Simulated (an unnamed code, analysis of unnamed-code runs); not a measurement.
# monolayer As2O3 with As_O (site 2)

We look for the structure, spin, formation energy and gap states of neutral As_O (site 2) in monolayer As2O3. Model: a cell of 60 host atoms with 1 O taken out and 1 As put in.

Main program and level: unnamed code; plane-wave PAW DFT, PBE; supercells relaxed in a periodic cell with vacuum, the primitive cell and the final single points with the Coulomb interaction cut along the normal.

### 1. The starting structure

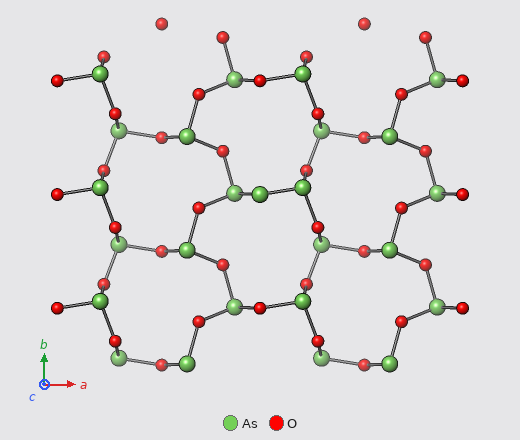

The cell as given, from above (arsenic green, oxygen red). Bonds to atoms that aren't drawn are left out. Some periodic images of atoms are drawn too.

The cell holds 60 atoms: 25 As and 35 O. Cell: a = 16.769 Å, b = 14.114 Å, c = 31.000 Å, α = 90.0°, β = 90.0°, γ = 90.0°. It derives from As2O3 (As2O3 monolayer (from P2_1/c)), repeated 2×3×1. Vacuum lies along c. Nearest the centre at fractional (0.353, 0.480, 0.534): As18 at 0.03 Å, As12 at 1.79 Å, As14 at 1.86 Å, O20 at 2.68 Å, O15 at 2.72 Å, O16 at 2.77 Å, O19 at 2.78 Å, O9 at 3.58 Å.

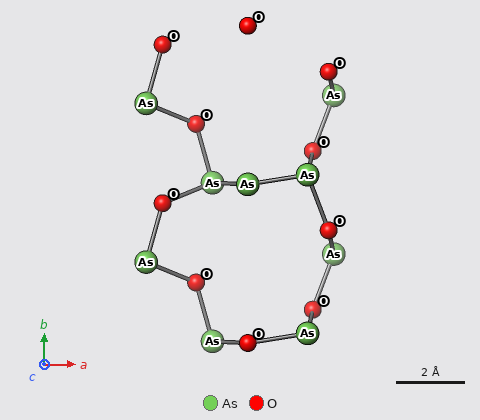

The atoms within 5 Å of the centre. Bonds to atoms that aren't drawn are left out.

As a file:

```xyz
60
Lattice="16.7689 0.0000 0.0000 0.0000 14.1141 0.0000 0.0000 0.0000 31.0000" Properties=species:S:1:pos:R:3
As    0.0700    0.0226   14.4338
As    7.6778    2.3749   16.5662
As    2.8907    4.4907   15.9815
As    4.8572    2.1383   15.0185
O     7.8301    3.0787   14.8779
O     8.3021    0.7263   16.1221
O     1.8423    4.4425   14.4778
O     5.9056    2.0901   16.5222
O     4.3704    3.8840   15.1155
O     3.3774    1.5317   15.8845
As    0.0700    4.7273   14.4338
As    7.6778    7.0796   16.5662
As    2.8907    9.1954   15.9815
As    4.8572    6.8430   15.0185
O     7.8301    7.7834   14.8779
O     8.3021    5.4310   16.1221
O     1.8423    9.1472   14.4778
As    5.9056    6.7948   16.5222
O     4.3704    8.5888   15.1155
O     3.3774    6.2364   15.8845
As    0.0700    9.4320   14.4338
As    7.6778   11.7843   16.5662
As    2.8907   13.9001   15.9815
As    4.8572   11.5477   15.0185
O     7.8301   12.4881   14.8779
O     8.3021   10.1357   16.1221
O     1.8423   13.8519   14.4778
O     5.9056   11.4995   16.5222
O     4.3704   13.2935   15.1155
O     3.3774   10.9411   15.8845
As    8.4544    0.0226   14.4338
As   16.0623    2.3749   16.5662
As   11.2751    4.4907   15.9815
As   13.2416    2.1383   15.0185
O    16.2146    3.0787   14.8779
O    16.6866    0.7263   16.1221
O    10.2267    4.4425   14.4778
O    14.2900    2.0901   16.5222
O    12.7548    3.8840   15.1155
O    11.7619    1.5317   15.8845
As    8.4544    4.7273   14.4338
As   16.0623    7.0796   16.5662
As   11.2751    9.1954   15.9815
As   13.2416    6.8430   15.0185
O    16.2146    7.7834   14.8779
O    16.6866    5.4310   16.1221
O    10.2267    9.1472   14.4778
O    14.2900    6.7948   16.5222
O    12.7548    8.5888   15.1155
O    11.7619    6.2364   15.8845
As    8.4544    9.4320   14.4338
As   16.0623   11.7843   16.5662
As   11.2751   13.9001   15.9815
As   13.2416   11.5477   15.0185
O    16.2146   12.4881   14.8779
O    16.6866   10.1357   16.1221
O    10.2267   13.8519   14.4778
O    14.2900   11.4995   16.5222
O    12.7548   13.2935   15.1155
O    11.7619   10.9411   15.8845
```

The cell's shortest repeat is 14.1 Å.

### 2. The perfect sheet

One layer is cut from the bulk crystal and relaxed, atoms and in-plane cell, with the Coulomb interaction cut along the normal so that the layer doesn't feel its images.

File cell/input.yaml:

```yaml
crystal:
  lattice:
    - [8.0131, 0.0, 0.0]
    - [0.0, 4.5717, 0.0]
    - [0.0, 0.0, 26.170307]
  atoms:
    - { symbol: As, position: [0.0, 0.0, 0.4585349] }
    - { symbol: As, position: [0.9240754, 0.5, 0.5414651] }
    - { symbol: As, position: [0.3400027, 0.95924, 0.5175331] }
    - { symbol: As, position: [0.5840727, 0.45924, 0.4824669] }
    - { symbol: O, position: [0.9312478, 0.65046, 0.477943] }
    - { symbol: O, position: [0.9928276, 0.15046, 0.522057] }
    - { symbol: O, position: [0.2181665, 0.94066, 0.4602838] }
    - { symbol: O, position: [0.7059089, 0.44066, 0.5397162] }
    - { symbol: O, position: [0.5253417, 0.83316, 0.4867045] }
    - { symbol: O, position: [0.3987336, 0.33316, 0.5132955] }
  periodic: [true, true, false]
basis:
  ecutwfc: 420
  xc_grid: 2
hamiltonian:
  xc: pbe
kpoints:
  mp_grid: { grid: [4, 7, 1] }
scf:
  occupations: { method: fermi_dirac, width: 0.02 }
  max_iter: 60
relax:
  f_tol: 0.005
  max_steps: 60
  cell: {}
output:
  forces: true
checkpoint:
  write: "../cell.run"
  compress: false
  write_wavefunctions: false
  write_every: 100000
```

On the command line:

```console
> dft run input.yaml --threads 8 --pin off --max-ram 13189MiB --backend cpu --events-out ev --progress --plain --runs-dir out
```

Numbers of over 12 decimals in the logs are rounded to 6 here.

The program printed:

```text
[... repeated set-up lines and file paths are left out, and long positions are rounded to six places ...]
Warning: crystal.periodic: the lattice vector that does not repeat stood 0.000° off the slab's normal, 26.170 Å along it as the deck builds it. [...]
crystal.periodic: the lattice vector that does not repeat stood 0.000° off the slab's normal, 26.170 Å along it as the deck builds it. [...]
Engine: dft, aarch64-unknown-linux-gnu
Pseudopotentials: kind: paw
Pseudopotential: As, paw, valence charge 15, recommended cutoff 420 eV (normal), As.paw
Pseudopotential: O, paw, valence charge 6, recommended cutoff 420 eV (normal), O.paw
Functional definition: PBE
  parameter kappa = 0.804
  parameter beta = 0.066725
  exchange = pbe_x(kappa = kappa, mu = beta*pi^2/3)
  correlation = pbe_c(beta = beta)
Crystal: 10 atoms, lattice volume = 1030.889 Å³
Basis set: ecut = 420 eV, 20215 PW (Γ), exchange–correlation on 108×64×384 points (8 copies of the dense FFT grid, shifted against one another)
Bands: 58, of which v1, the nominal top of the filled ones, is band 48 counted from 1 (47 counted from 0)
Symmetry: 2 space group operations
Space group: P21 (ITA 4), of the structure as read, at distance tolerance 1.0e-4 Å
k-points: 12 of 28 (time reversal used)
Non-local potential: As, projectors of the file, l = 0: 2, l = 1: 2, l = 2: 3, l = 3: 1
Non-local potential: O, projectors of the file, l = 0: 2, l = 1: 2, l = 2: 1
PAW form: soft (Blöchl's): semilocal exchange-correlation on the pseudo side does not see the compensation charge
PAW one-centre angular grid: As, 590 points (default); XC on 64 Gauss nodes
PAW one-centre angular grid: O, 110 points (default); XC on 64 Gauss nodes
Initial density: superposition of atomic densities (neutral atoms: chi_scale 0, normalization atom), corrected by the library's trained network
Initial wavefunctions: pseudopotential atomic-orbital guess
Functional: x = pbe(κ = 0.804, μ = 0.219515), c = pbe(β = 0.066725)
SCF iter   1: F=—  HF=-22825.992334 eV  |F-HF|=—  |Δ(HF+E_count)|=         —  Δρ=1.44e-3  dr2=1.78e-2  ethr=1.77e-3  ⟨swp⟩=9.9  Hψ=3276  notcnv=0  defer=1
preconditioner: auto → Resta (q_TF=auto, 1.837 Å⁻¹)  ε∞=1.5  [insulator: Δε(μ)=4.042 eV  Ē_g=12.410 eV  σ=0.020 eV  W_gap=1.00  n_scr=122 (ndim 8)  ℏωp=8.5 eV  f_vac=0.820  D(μ)=0.00/eV (n_scr^D=0)  ε∞_Penn≈1.5  vacuum switching on, ρ_ref=1.1e-2 e/Å³]
SCF iter   2: F=—  HF=-22825.992289 eV  |F-HF|=—  |Δ(HF+E_count)|=   4.48e-5  Δρ=8.64e-4  dr2=4.37e-3  ethr=1.86e-5  ⟨swp⟩=3.9  Hψ=1753  notcnv=0  defer=53
SCF iter   3: F=—  HF=-22825.993092 eV  |F-HF|=—  |Δ(HF+E_count)|=   8.03e-4  Δρ=4.10e-4  dr2=1.23e-3  ethr=4.55e-6  ⟨swp⟩=2.0  Hψ=1035  notcnv=0  defer=53
[...]
basis re-selected at this cell: Δ(F+E_penalty+E_count) = -8.191e-3 eV, ΔP = +0.015 N/m vs the last step (what re-selecting the basis moved, of the pressure what is left beyond the Pulay correction that the steps carried, after the strain that the cell walked [...]
SCF converged after 7 iterations
Free energy (F): -22826.273414 eV
Harris-Foulkes:  -22826.273414 eV  (|F-HF|=2.36e-9)
Internal energy: -22826.273414 eV  (E = F + TS)
E sigma→0 (E₀):  -22826.273414 eV
Fermi energy:    -4.199763 eV
--- Per-component energies (eV) ---
  E_band       = -2406.775936
  E_kinetic    = 1453.357510
  E_local      = -138162.812118  (includes V_loc(G=0)·N_el)
  E_nonlocal   = -2385.158277
  E_hartree    = 68427.537916
  E_xc         = -753.369481
  E_vxc        = -873.235472  (∫ρ·V_xc dr)
  E_paw        = -8293.914130  (= ΣΔE_a)
  E_vpaw       = 705.981708  (= ΣTr[D̂ρ^β])
  E_aug_tail   = 0.014619  (compensation charges beyond the density's cutoff)
  E_ewald      = 56888.070546
  E_smearing   = -0.000000  (= −TS)
  E_closure    = 0.000000  (closes the sum)
  Σ components = -22826.273414   (vs F -22826.273414, Δ=0.00e0)
--- Forces (eV/Å), atoms counted from 1 ---
  atom   1  As    -0.00004571     0.00121516     0.00145089
  atom   2  As     0.00004571     0.00121516    -0.00145089
  atom   3  As    -0.00120633    -0.00060158     0.00163038
  atom   4  As     0.00120633    -0.00060158    -0.00163038
  atom   5  O     -0.00123622    -0.00088106     0.00130943
  atom   6  O      0.00123622    -0.00088106    -0.00130943
  atom   7  O      0.00003357     0.00033245     0.00069067
  atom   8  O     -0.00003357     0.00033245    -0.00069067
  atom   9  O      0.00048950    -0.00006478    -0.00076000
  atom  10  O     -0.00048950    -0.00006478     0.00076000
  max |Σ_I F_I| component: 3.76e-7 eV/Å
--- 2D stress c σ (N/m, compression-positive) ---
        0.025231       0.000000       0.000000
        0.000000       0.009436       0.000000
        0.000000       0.000000       0.000000
  P = ½ c Tr σ = 0.0173 N/m
--- Relaxed structure (9 steps of the walk, 9 accepted, 2 SCFs on fresh bases) ---
  F+E_penalty+E_count = -22826.27341383 eV   max|allowed force component| = 1.630e-3 eV/Å   (the final SCF, on the basis selected at the relaxed cell)
  cell:  # Å, volume = 1110.0412 Å³
    - [8.384425, 2.5881753429687962e-17, 0]
    - [1.476627174932354e-17, 4.704703, 0]
    - [0, 0, 28.140618]
  atoms:
    - { symbol: As, position: [0.008348, 0.004799, 0.427102] }
    - { symbol: As, position: [0.915727, 0.504799, 0.502881] }
    - { symbol: As, position: [0.344766, 0.954508, 0.482102] }
    - { symbol: As, position: [0.579310, 0.454508, 0.447881] }
    - { symbol: O, position: [0.933891, 0.654381, 0.442886] }
    - { symbol: O, position: [0.990184, 0.154381, 0.487098] }
    - { symbol: O, position: [0.219723, 0.944264, 0.428666] }
    - { symbol: O, position: [0.704352, 0.444264, 0.501317] }
    - { symbol: O, position: [0.521254, 0.825567, 0.451327] }
    - { symbol: O, position: [0.402822, 0.325567, 0.478657] }
```

Run time: 2.6 min. Hardware: 8 threads of Arm Neoverse N1, shared host; peak memory 2.7 GiB; 20 min of CPU time.

The in-plane vectors went from 8.013 and 4.572 Å, as in the bulk, to 8.384 and 4.705 Å; the layer is 2.13 Å thick between its outer atoms.

### 3. Does the sheet stay flat and symmetric?

The defect-free supercell is relaxed from atoms displaced by 0.08 Å at random. A buckling or a charge-density wave of the sheet itself would otherwise be counted to the defect.

File pristine.relax/input.yaml:

```yaml
crystal:
  lattice:
    - [16.7688507333, 0.0, 0.0]
    - [0.0, 14.1141082557, 0.0]
    - [0.0, 0.0, 14.0]
  atoms:
    - { symbol: As, position: [0.0041739927, 0.0015996887, 0.4238403545] }
    - { symbol: As, position: [0.4578636973, 0.1682663554, 0.5761596455] }
    - { symbol: As, position: [0.1723827951, 0.3181694023, 0.5343931529] }
    - { symbol: As, position: [0.2896548949, 0.1515027357, 0.4656068471] }
[... 50 atom lines left out ...]
    - { symbol: O, position: [0.9669455592, 0.8847936443, 0.4555656388] }
    - { symbol: O, position: [0.9950921308, 0.7181269776, 0.5444343612] }
    - { symbol: O, position: [0.6098615629, 0.9814214834, 0.4269835322] }
    - { symbol: O, position: [0.8521761271, 0.8147548167, 0.5730164678] }
    - { symbol: O, position: [0.7606269005, 0.9418557813, 0.4725325835] }
    - { symbol: O, position: [0.7014107895, 0.7751891146, 0.5274674165] }
basis:
  ecutwfc: 420
  xc_grid: 2
hamiltonian:
  xc: pbe
kpoints:
  mp_grid: { grid: [1, 1, 1] }
scf:
  occupations: { method: fermi_dirac, width: 0.01 }
  max_iter: 60
output:
  forces: true
relax:
  f_tol: 0.015
  max_steps: 100
  random_displacement: { amplitude: 0.08, seed: 5616 }
```

The program printed:

```text
[...]
Crystal: 60 atoms, lattice volume = 3313.483 Å³
Basis set: ecut = 420 eV, 64853 PW (Γ), exchange–correlation on 240×192×192 points (8 copies of the dense FFT grid, shifted against one another)
Bands: 348, of which v1, the nominal top of the filled ones, is band 288 counted from 1 (287 counted from 0)
Symmetry: 1 space group operations
k-points: 1
[...]
SCF iter   1: F=—  HF=-136954.650783 eV  |F-HF|=—  |Δ(HF+E_count)|=         —  Δρ=2.10e-3  dr2=1.45e-1  ethr=1.77e-3  ⟨swp⟩=6.0  Hψ=1252  notcnv=0  defer=26
[...]
SCF iter   7: F=-136954.645380 eV  HF=-136954.645378 eV  |F-HF|=1.95e-6  |Δ(HF+E_count)|=   1.28e-5  Δρ=1.25e-5  dr2=3.94e-6  ethr=9.77e-10  ⟨swp⟩=4.0  Hψ=1043  notcnv=0
SCF 1 converged in 7 iterations: F = -136954.645380 eV  dr2 = 3.94e-6
[...]
- { symbol: O, position: [0.109742, 0.311082, 0.427723] }
    - { symbol: O, position: [0.352253, 0.143555, 0.571223] }
    - { symbol: O, position: [0.260772, 0.273272, 0.473146] }
    - { symbol: O, position: [0.201086, 0.106566, 0.526021] }
    - { symbol: As, position: [0.004845, 0.336256, 0.423933] }
    - { symbol: As, position: [0.457066, 0.503822, 0.575455] }
    - { symbol: As, position: [0.172424, 0.649711, 0.534261] }
    - { symbol: As, position: [0.289487, 0.482974, 0.464683] }
    - { symbol: O, position: [0.463061, 0.556064, 0.455691] }
    - { symbol: O, position: [0.498803, 0.389350, 0.543226] }
[...]
- { symbol: As, position: [0.505072, 0.670421, 0.423425] }
    - { symbol: As, position: [0.957110, 0.836051, 0.575669] }
    - { symbol: As, position: [0.672541, 0.982842, 0.534912] }
    - { symbol: As, position: [0.789410, 0.816264, 0.464862] }
[...]
- { symbol: O, position: [0.609903, 0.976718, 0.427625] }
    - { symbol: O, position: [0.852251, 0.810642, 0.571981] }
    - { symbol: O, position: [0.760967, 0.939998, 0.473405] }
    - { symbol: O, position: [0.701109, 0.773500, 0.526646] }
[key lines of the parts left out:]
SCF converged after 8 iterations
Free energy (F): -136957.595199 eV
Fermi energy:    -0.909308 eV
```

Run time: 2.3 min. Hardware: 8 threads; peak memory 3.4 GiB; 17 min of CPU time.

At the zone centre alone the symmetric supercell lies within 1 meV an atom of the primitive cell's dense mesh.

It ends 0.005 eV below the symmetric cell, so the symmetric sheet is kept as the host.

### 4. Band edges against the vacuum level

With the interaction cut along the normal, the potential far from the sheet is the zero of energy, so band edges and defect states of different cells share one scale, as long as a cell has no dipole along the normal.

File host/input.yaml:

```yaml
crystal:
  lattice:
    - [8.3844253667, 0.0, 0.0]
    - [0.0, 4.7047027519, 0.0]
    - [0.0, 0.0, 31.0]
  atoms:
    - { symbol: As, position: [0.0083479854, 0.0047990662, 0.4656053214] }
    - { symbol: As, position: [0.9157273946, 0.5047990662, 0.5343946786] }
    - { symbol: As, position: [0.3447655902, 0.954508207, 0.5155323917] }
    - { symbol: As, position: [0.5793097898, 0.454508207, 0.4844676083] }
    - { symbol: O, position: [0.9338911184, 0.6543809328, 0.4799328691] }
    - { symbol: O, position: [0.9901842616, 0.1543809328, 0.5200671309] }
    - { symbol: O, position: [0.2197231257, 0.9442644501, 0.467024821] }
    - { symbol: O, position: [0.7043522543, 0.4442644501, 0.532975179] }
    - { symbol: O, position: [0.5212538009, 0.8255673438, 0.4875953603] }
    - { symbol: O, position: [0.4028215791, 0.3255673438, 0.5124046397] }
  periodic: [true, true, false]
basis:
  ecutwfc: 420
  xc_grid: 2
hamiltonian:
  xc: pbe
kpoints:
  mp_grid: { grid: [2, 3, 1] }
  band_path: { path: [VBM, CBM], npoints: 1 }
scf:
  occupations: { method: fixed }
  max_iter: 60
output:
  forces: true
  eigenvalues: true
  write_potential: true
  volumetric_format: npy
```

The program printed:

```text
[...]
Crystal: 10 atoms, lattice volume = 1222.833 Å³
Basis set: ecut = 420 eV, 23829 PW (Γ), exchange–correlation on 120×64×432 points (8 copies of the dense FFT grid, shifted against one another)
Bands: 58, of which v1, the nominal top of the filled ones, is band 48 counted from 1 (47 counted from 0)
Symmetry: 2 space group operations
[...]
k-points: 4 of 6 (time reversal used)
[...]
SCF iter   1: F=—  HF=-22826.262842 eV  |F-HF|=—  |Δ(HF+E_count)|=         —  Δρ=1.26e-3  dr2=1.48e-2  ethr=1.77e-3  ⟨swp⟩=5.2  Hψ=876  notcnv=0  defer=29
[...]
SCF iter   9: F=-22826.264739 eV  HF=-22826.264739 eV  |F-HF|=4.09e-8  |Δ(HF+E_count)|=   4.49e-8  Δρ=6.80e-7  dr2=3.68e-9  ethr=1.04e-10  ⟨swp⟩=10.5  Hψ=1550  notcnv=0
SCF 1 converged in 9 iterations: F = -22826.264739 eV  dr2 = 3.68e-9
[...]
NSCF: frozen V_eff on 16 k-points
[...]
WARN: The output density's exchange-correlation potential varies sharply where the density is thin. Do not read a vacuum level from v_tot or v_xc, or from such a field of the output density. [...]
SCF converged after 9 iterations
Free energy (F): -22826.264739 eV
[...]
Internal energy: -22826.264739 eV  (E = F + TS)
E sigma→0 (E₀):  -22826.264739 eV
Fermi energy:    -6.186417 eV
[...]
--- Forces (eV/Å), atoms counted from 1 ---
  atom   1  As     0.00134957    -0.00196486     0.00247865
  atom   2  As    -0.00134957    -0.00196486    -0.00247865
  atom   3  As     0.00452613     0.01258867    -0.00025543
  atom   4  As    -0.00452613     0.01258867     0.00025543
  atom   5  O     -0.00571378     0.00257995     0.00648692
  atom   6  O      0.00571378     0.00257995    -0.00648692
  atom   7  O      0.00083143    -0.00055135     0.00171835
  atom   8  O     -0.00083143    -0.00055135    -0.00171835
  atom   9  O     -0.00561913    -0.01265120     0.00601560
  atom  10  O      0.00561913    -0.01265120    -0.00601560
  max |Σ_I F_I| component: 2.44e-6 eV/Å
--- Band table (eV) ---
[...]
[... further k-points left out ...]
  ° read free of the cell's end (the report's vacuum.weakly_bound_levels)
```

Wall time 61 s (8 threads); peak memory 3.2 GiB.

The column dr2 measures how far the density is from self-consistency, as an energy; F and HF (Harris–Foulkes) agree once it is small.

The band edges were searched for over the zone, on the density of this mesh. The valence top lies 6.19 eV and the conduction bottom 2.21 eV below the vacuum level: a gap of 3.98 eV.

[end of part 1 of 3]

[Logs are printed without paths, hosts, clocks, repeated set-up lines and the standing remarks that a program may print on its own settings, such as how far it seeks lower states.]

[Hosts, paths, dates, database ids (printed as entryN), source tags and the programs' standing remarks are cut or masked in the printed files.]

[Maps of the electrostatic potential energy from the unnamed code leave out the sawtooth potential of an applied field or a dipole correction, so their vacuum need not be flat.]
